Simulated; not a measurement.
# Pt (Fm-3m) as a conductor: channels at the Fermi level, part 2 of 2

Wanted: the ballistic conductance of Pt (Fm-3m) along low-index directions, as a figure of merit for narrow wires.

unnamed code; plane-wave DFT, PBE, JTH PAW files; ballistic transport by layer matching (Landauer), zero bias.

So far, lead conductance per cell (G₀): step 3 (current along the normal of (100)) 2.07.

## (4) Current along the normal of (110)

The cell is set up so that its first two vectors span the (110) plane. A perfect crystal passes every channel, so the count of right-moving states at the Fermi level is the result.

This run holds the same structure in another cell (b 2.773 → 3.922 Å, c 3.922 → 2.773 Å).

The input, input.yaml:

```yaml
crystal:
  lattice:
    - [2.7731313745, 0.0, 0.0]
    - [0.0, 3.9218, 0.0]
    - [0.0, 0.0, 2.7731313745]
  atoms:
    - { symbol: Pt, position: [0.0, 0.0, 0.0] }
    - { symbol: Pt, position: [0.5, 0.5, 0.5] }
hamiltonian:
  xc: pbe
  pseudopotentials: { kind: paw, source: jth }
scf:
  occupations: { method: fermi_dirac, width: 0.1 }
kpoints:
  mp_grid: { grid: [14, 10, 14] }
output:
  transmission:
    leads: [[0, 0]]
    kmesh: [30, 22]
    e_range: [-0.27, 0.27]
    de: 0.036
```

Command:

```bash
dft run input.yaml --threads 2 --pin off --max-ram 4096MiB --backend cpu --events-out ev --progress --plain --runs-dir out
```

Numbers of over 12 decimals in the logs are rounded to 6 here.

What it wrote:

```text
[...]
Crystal: 2 atoms, lattice volume = 30.160 Å³
Basis set: ecut = 750 eV, 1417 PW (Γ)
Bands: 14, of which v1, the nominal top of the filled ones, is band 10 counted from 1 (9 counted from 0)
Symmetry: 32 space group operations
[...]
k-points: 216 of 1960
[...]
SCF iter   1: F=—  HF=-20335.368035 eV  |F-HF|=—  |Δ(HF+E_count)|=         —  Δρ=7.56e-2  dr2=1.63e0  ethr=3.10e-3  ⟨swp⟩=8.2  Hψ=26283  notcnv=0
[...]
SCF iter   7: F=-20334.767612 eV  HF=-20334.767612 eV  |F-HF|=3.49e-10  |Δ(HF+E_count)|=   4.66e-8  Δρ=1.60e-6  dr2=2.33e-10  ethr=5.00e-10  ⟨swp⟩=5.2  Hψ=13828  notcnv=0
SCF 1 converged in 7 iterations: F = -20334.767612 eV  dr2 = 2.33e-10
[...]
transmission: 100 of 960 steps passed
transmission: 195 of 960 steps passed
[...]
transmission: 960 of 960 steps passed
SCF converged after 7 iterations
Free energy (F): -20334.767612 eV
[...]
Internal energy: -20334.660290 eV  (E = F + TS)
E sigma→0 (E₀):  -20334.713951 eV
Entropy (-TS):   -0.107322 eV (-53.661 meV/atom)
Fermi energy:    17.834774 eV
[...]
--- Band table (eV; the first three rows and the last of 216) ---
  k-point 0: bands = [... 6 lower, 16.1959, 16.1976, 17.8303, 18.3191, 18.3191, 19.6461, 26.7068, 29.4503]
  k-point 1: bands = [... 6 lower, 16.1302, 16.2018, 17.5073, 17.6822, 18.2627, 20.5878, 26.4016, 29.1888]
  k-point 2: bands = [... 6 lower, 15.9526, 16.2440, 16.4013, 17.2926, 18.0965, 22.0824, 25.5289, 28.6699]
  k-point 215: bands = [... 6 lower, 15.8390, 15.8390, 18.3214, 18.3214, 25.0266, 25.0266, 26.1537, 26.1537]
--- Transmission ---
  basis      : 173 plane waves across, 5 finite elements along
  points     : 192, standing for a mesh of 30 x 22
[...]
crystal 0  : Pt2, at the sites [0, 0], period 2.7731 Å: whole cells are its period
[...]
filled         : 11.2 meV over the level at which it is neutral
    channels       : 2.813636e0 a spin
[...]
slowest decay  : 0.0232 /Å at (0.3333, 0.5000)
```

The job ended after 6 min (2 threads of Intel Xeon 6975P-C (Granite Rapids), shared host; peak memory 0.49 GiB; 11 min of CPU time).

This step gave:

| Property | Result |
| --- | --- |
| cell area | 10.88 Å² |
| ballistic conductance of the lead | 2.06e15 S/m² |
| estimated errors of the lead's conductance | 0, 2.8, 1.8 % (band edges, k-mesh, distance from neutral) |
| lead conductance per cell | 2.897 G₀ |

Per spin. The open channels, zone mean, lead by energy, zero at the Fermi level:

```csv
energy (eV),"open channels, zone mean, lead"
-0.270,3.25
-0.234,3.33
-0.198,3.36
-0.162,3.38
-0.126,3.31
-0.090,3.22
-0.054,3.18
-0.018,3.02
0.018,2.81
0.054,2.57
0.090,2.45
0.126,2.27
0.162,2.11
0.198,1.97
0.234,1.90
0.270,1.82
```

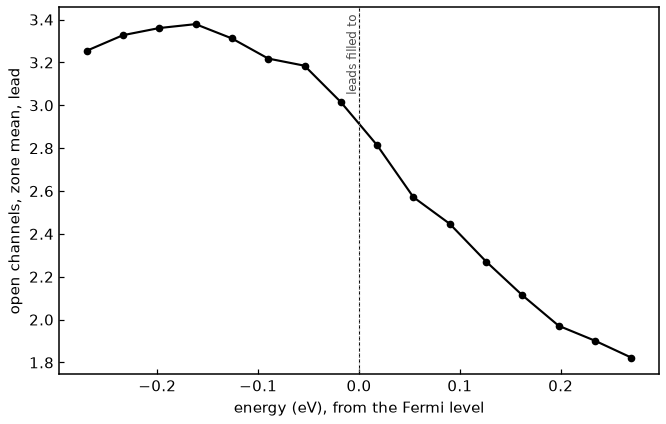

Open channels, zone mean, lead, plotted against energy.

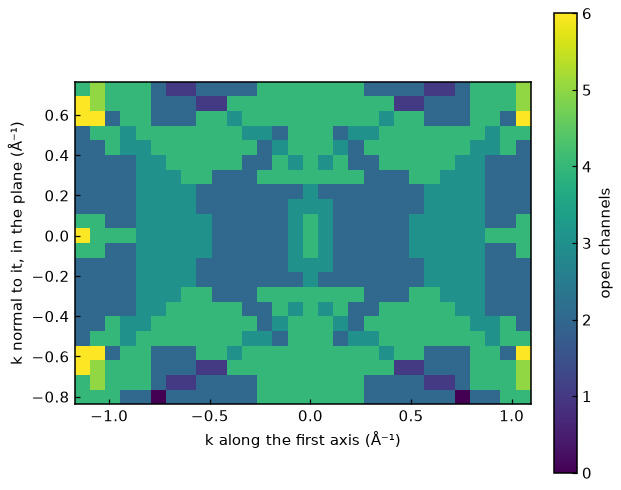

Open channels over k1 and k2. At -0.0180 eV from the Fermi level (the log's summary may quote the solved energy on the other side of it).

K parallel (0, 0); listed up to 1.5 Å⁻¹. Im kz of the slowest decaying states against energy, zero at the Fermi level:

```csv
energy (eV),decay 1 (Å⁻¹),decay 2 (Å⁻¹),decay 3 (Å⁻¹),decay 4 (Å⁻¹)
-0.270,0.500,0.597,0.759,1.13
-0.234,0.501,0.602,0.760,1.13
-0.198,0.501,0.608,0.762,1.13
-0.162,0.501,0.613,0.764,1.13
-0.126,0.502,0.618,0.765,1.14
-0.090,0.502,0.622,0.767,1.14
-0.054,0.502,0.627,0.768,1.14
-0.018,0.502,0.632,0.769,1.14
0.018,0.0619,0.503,0.636,0.771
0.054,0.0993,0.503,0.641,0.772
0.090,0.126,0.503,0.645,0.774
0.126,0.147,0.503,0.649,0.775
0.162,0.165,0.504,0.653,0.776
0.198,0.182,0.504,0.657,0.778
0.234,0.196,0.504,0.661,0.779
0.270,0.210,0.504,0.665,0.780
```

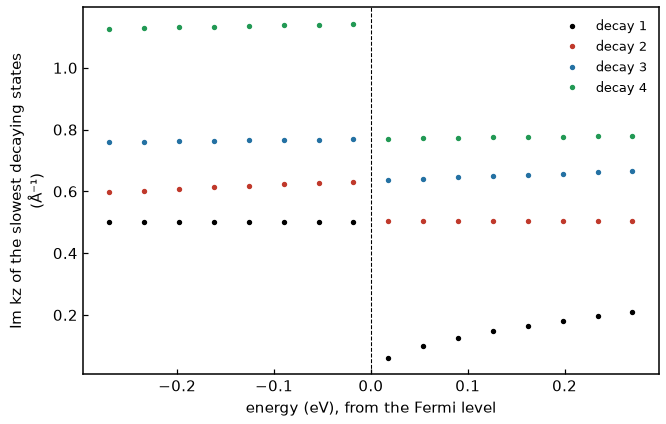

Im kz of the slowest decaying states against energy.

The ballistic conductance of the lead is 2.1e15 S/m², 0.96 % under the 2.1e15 S/m² of the last finished run, within the error estimates, leads' steps apart, of 3.1 and 2.8 %.

## (5) Current along the normal of (111)

System of this step: Pt. It takes space group Fm-3m (No. 225, cubic). The conventional cell has a = 3.922 Å, b = 3.922 Å, c = 3.922 Å, α = 90.00°, β = 90.00°, γ = 90.00°. Nearest to Pt lie 12 Pt at 2.77 Å. built on the (1 1 1) plane.

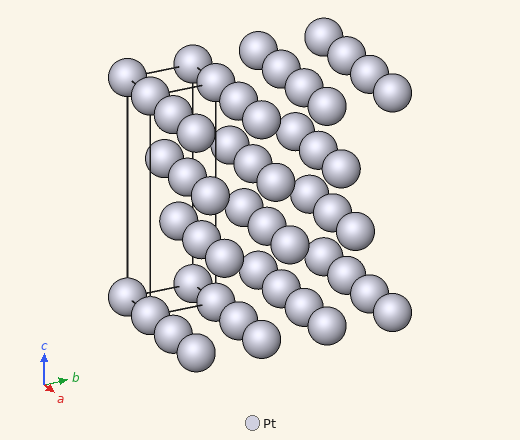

The cell of this step (platinum light grey). 3×3×1 cells are drawn. Some periodic images of atoms are drawn too.

input.yaml, the sections that differ from step 4:

```yaml
crystal:
  lattice:
    - [2.7731313745, 0.0, 0.0]
    - [-1.3865656872, 2.4016022183, 0.0]
    - [0.0, 0.0, 6.7927568571]
  atoms:
    - { symbol: Pt, position: [0.0, 0.0, 0.0] }
    - { symbol: Pt, position: [0.3333333333, 0.6666666667, 0.3333333333] }
    - { symbol: Pt, position: [0.6666666667, 0.3333333333, 0.6666666667] }
kpoints:
  mp_grid: { grid: [16, 16, 6] }
output:
  transmission:
    leads: [[0, 0]]
    kmesh: [34, 34]
    e_range: [-0.27, 0.27]
    de: 0.036
# hamiltonian, scf: as in step 4
```

What it wrote:

```text
[...]
Crystal: 3 atoms, lattice volume = 45.239 Å³
Basis set: ecut = 750 eV, 2119 PW (Γ)
Bands: 19, of which v1, the nominal top of the filled ones, is band 15 counted from 1 (14 counted from 0)
Symmetry: 36 space group operations
[...]
k-points: 162 of 1536
[...]
SCF iter   1: F=—  HF=-30503.048554 eV  |F-HF|=—  |Δ(HF+E_count)|=         —  Δρ=7.57e-2  dr2=2.46e0  ethr=3.10e-3  ⟨swp⟩=7.1  Hψ=22875  notcnv=0
[...]
SCF iter   7: F=-30502.145509 eV  HF=-30502.145509 eV  |F-HF|=6.95e-9  |Δ(HF+E_count)|=   1.91e-7  Δρ=5.11e-6  dr2=8.45e-9  ethr=3.33e-10  ⟨swp⟩=5.6  Hψ=12186  notcnv=0
SCF 1 converged in 7 iterations: F = -30502.145509 eV  dr2 = 8.45e-9
[...]
transmission: 144 of 1368 steps passed
transmission: 276 of 1368 steps passed
[...]
transmission: 1368 of 1368 steps passed
SCF converged after 7 iterations
Free energy (F): -30502.145509 eV
[...]
Internal energy: -30501.977081 eV  (E = F + TS)
E sigma→0 (E₀):  -30502.061295 eV
Entropy (-TS):   -0.168427 eV (-56.142 meV/atom)
Fermi energy:    17.830744 eV
[...]
--- Band table (eV; the first three rows and the last of 162) ---
  k-point 0: bands = [... 11 lower, 14.5511, 16.1953, 16.1953, 17.0042, 17.0042, 17.0042, 17.0042, 28.2100]
  k-point 1: bands = [... 11 lower, 15.6420, 16.1675, 16.1675, 16.5643, 16.5643, 17.4351, 17.4351, 26.1419]
  k-point 2: bands = [... 11 lower, 16.1083, 16.1083, 16.2332, 16.2332, 16.7989, 17.7490, 17.7490, 24.4179]
  k-point 161: bands = [... 11 lower, 15.8581, 17.6456, 17.6456, 17.8619, 22.7261, 22.7261, 23.7256, 24.2366]
--- Transmission ---
  basis      : 109 plane waves across, 12 finite elements along
  points     : 114, standing for a mesh of 34 x 34
[...]
crystal 0  : Pt3, at the sites [0, 0], period 6.7928 Å: whole cells are its period
[...]
filled         : 8.0 meV over the level at which it is neutral
    channels       : 1.711938e0 a spin
[...]
slowest decay  : 0.1217 /Å at (0.3529, 0.2941)
```

Run time: 2.5 min. Hardware: 2 threads; peak memory 0.55 GiB; 4.6 min of CPU time.

This step gave:

| Property | Result |
| --- | --- |
| free energy | -30502.1455 eV |
| energy at zero smearing | -30502.0613 eV |
| cell area | 6.660 Å² |
| estimated errors of the lead's conductance | 0, 3.4, 1.4 % (band edges, k-mesh, distance from neutral) |
| lead conductance per cell | 1.774 G₀ |

Per spin. Table of open channels, zone mean, lead by energy, zero at the Fermi level:

```csv
energy (eV),"open channels, zone mean, lead"
-0.270,1.94
-0.234,1.97
-0.198,2.01
-0.162,2.04
-0.126,2
-0.090,1.97
-0.054,1.97
-0.018,1.85
0.018,1.71
0.054,1.62
0.090,1.44
0.126,1.33
0.162,1.23
0.198,1.19
0.234,1.08
0.270,1.03
```

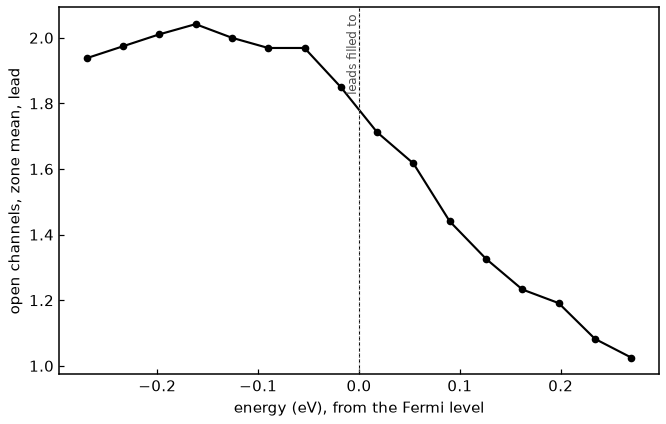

Open channels, zone mean, lead, plotted against energy.

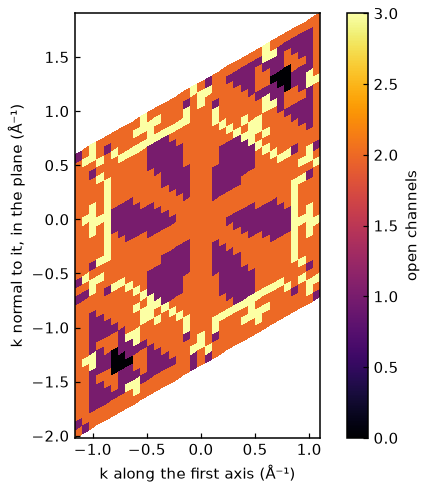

Open channels over k1 and k2. At -0.0180 eV from the Fermi level (the log's summary may quote the solved energy on the other side of it).

K parallel (0, 0); listed up to 1.5 Å⁻¹. The Im kz of the slowest decaying states by energy, zero at the Fermi level:

```csv
energy (eV),decay 1 (Å⁻¹),decay 2 (Å⁻¹),decay 3 (Å⁻¹),decay 4 (Å⁻¹)
-0.270,0.0827,0.696,0.771,-
-0.234,0.0897,0.702,0.773,-
-0.198,0.0960,0.707,0.774,-
-0.162,0.102,0.713,0.776,-
-0.126,0.107,0.718,0.777,-
-0.090,0.112,0.723,0.779,-
-0.054,0.117,0.728,0.781,-
-0.018,0.122,0.733,0.782,-
0.018,0.126,0.738,0.784,-
0.054,0.0643,0.130,0.742,0.785
0.090,0.106,0.134,0.747,0.786
0.126,0.135,0.138,0.751,0.788
0.162,0.141,0.159,0.756,0.789
0.198,0.144,0.179,0.760,0.790
0.234,0.148,0.197,0.764,0.792
0.270,0.151,0.213,0.768,0.793
```

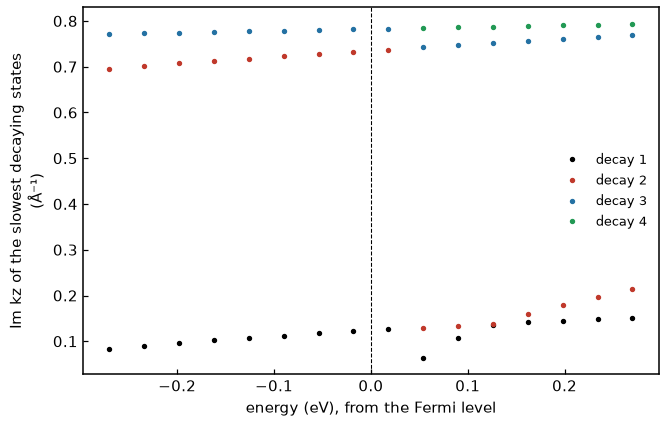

Im kz of the slowest decaying states, plotted against energy.

The ballistic conductance of the lead is 2.1e15 S/m², 0.019 % under the 2.1e15 S/m² of the last finished run, within the error estimates, leads' steps apart, of 2.8 and 3.4 %.

## (6) Sums over the Fermi surface

This step: plane-wave DFT, PBE, JTH PAW files; ballistic transport by layer matching (Landauer), zero bias; Drude sums at 300 K from the states by energy.

Numbers from this step:

```
neutral level                                   : -0.01407 eV from the run's Fermi level
DOS at the Fermi level                          : 2.032 states/eV a cell
DOS at the Fermi level per atom                 : 2.032 states/eV an atom
plasma energies                                 : 8.803, 8.803, 8.803 eV
r.m.s. Fermi speed                              : 469073 m/s
resistivity × relaxation time, principal values : 6.31e-22, 6.31e-22, 6.31e-22 Ω m s
resistivity × relaxation time                   : 6.31e-22 Ω m s
```

Conductivity over relaxation time, 300 K, Cartesian axes of the cell (S/(m s)):

```
1583580000000000131072                      0                      0
                     0 1583580000000000131072                      0
                     0                      0 1583580000000000131072
```

Table of density of states, thermal kernel of 300 K by energy, zero at the neutral level; read off at these points:

```csv
energy (eV),"density of states, thermal kernel of 300 K (states/eV a cell)"
-1.500,1.22
-1.250,1.12
-1.000,1.09
-0.750,1.13
-0.500,1.26
-0.250,1.68
-0.050,2.07
0.000,2.03
0.250,1.10
0.500,0.506
0.750,0.275
1.000,0.274
1.250,0.274
1.500,0.274
```

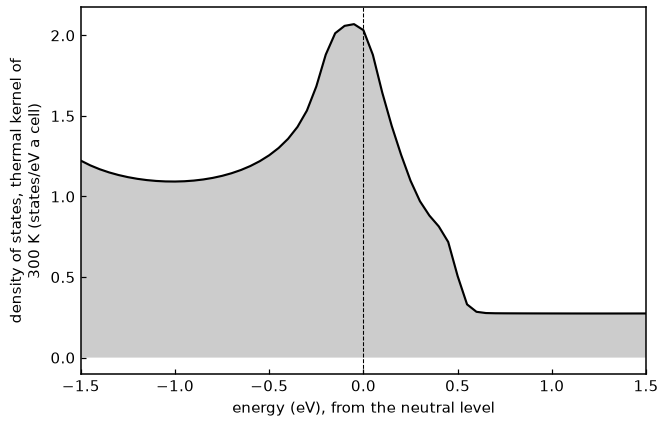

Density of states, thermal kernel of 300 K against energy.

Squared plasma energy, xx = yy = zz against chemical potential, zero at the neutral level:

```csv
chemical potential (eV),"squared plasma energy, xx = yy = zz (eV²)"
-1.4,91.9
-1.2,91.6
-1.0,92.0
-0.8,92.8
-0.6,93.7
-0.4,94.2
-0.2,91.6
0.0,77.5
0.2,65.2
0.4,61.9
0.6,62.5
0.8,67.4
1.0,71.9
1.2,76.0
1.4,79.9
```

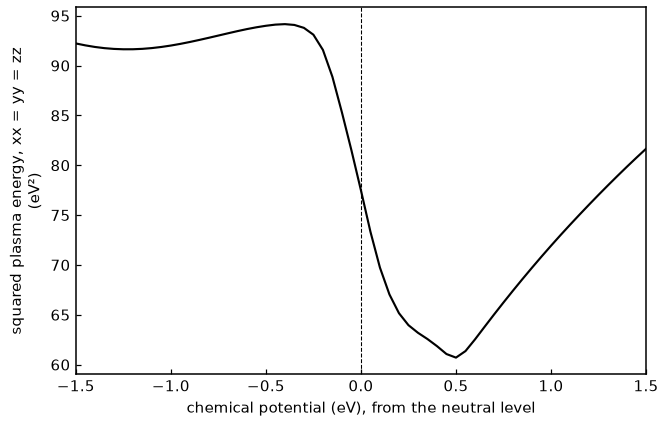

Squared plasma energy, xx = yy = zz, plotted against chemical potential.

The last column is rho x lambda for a spherical Fermi surface alone. Sharvin, by row:

```csv
run,G per area (S/m²),0.75 / (G per area) (Ω m²)
hkl100,2.08e15,3.60e-16
hkl110,2.06e15,3.63e-16
hkl111,2.06e15,3.63e-16
```

## (7) Outcome

| Property | Result |
| --- | --- |
| Sharvin conductance along the normal of (100) | 2.1e15 S/m² |
| Sharvin conductance along the normal of (110) | 2.1e15 S/m² |
| Sharvin conductance along the normal of (111) | 2.1e15 S/m² |
| DOS at the Fermi level per atom | 2.03 states/eV an atom |
| r.m.s. Fermi speed | 4.7e5 m/s |
| resistivity × relaxation time | 6.3e-22 Ω m s |

**Reading.** Pt (Fm-3m) conducts ballistically at 2.1 to 2.1×10¹⁵ S/m², above copper's free-electron value, G0 k_F²/4π = 1.14×10¹⁵ S/m² for k_F = 1.36 Å⁻¹. The mean over these directions is 2.1×10¹⁵ S/m²; for a spherical Fermi surface 3/(4 G/A) would give ρλ = 3.6×10⁻¹⁶ Ω m², and narrow wires want a small ρλ. The best direction conducts 0.98 % more than the worst; with an error estimate of up to 3.4 % on each value, that isn't resolved. This Fermi surface has several sheets, so the spherical formula is a guide alone. With the measured resistivity, 10.8 µΩ cm at 300 K (CRC Handbook of Chemistry and Physics, 84th ed., 2003, Electrical Resistivity of Pure Metals), ρτ gives a relaxation time of 5.8 fs and a mean free path near 2.7 nm. A ballistic conductance counts channels; it says nothing of how often electrons scatter. Spin-orbit coupling is left out, which matters for Pt. 1 further run is left out: refused by the program, or repeats without effect or without named leads.

[Logs are printed without paths, hosts, clocks, repeated set-up lines and the standing remarks that a program may print on its own settings, such as how far it seeks lower states.]

[Hosts, paths, dates, database ids (printed as entryN), source tags and the programs' standing remarks are cut or masked in the printed files.]
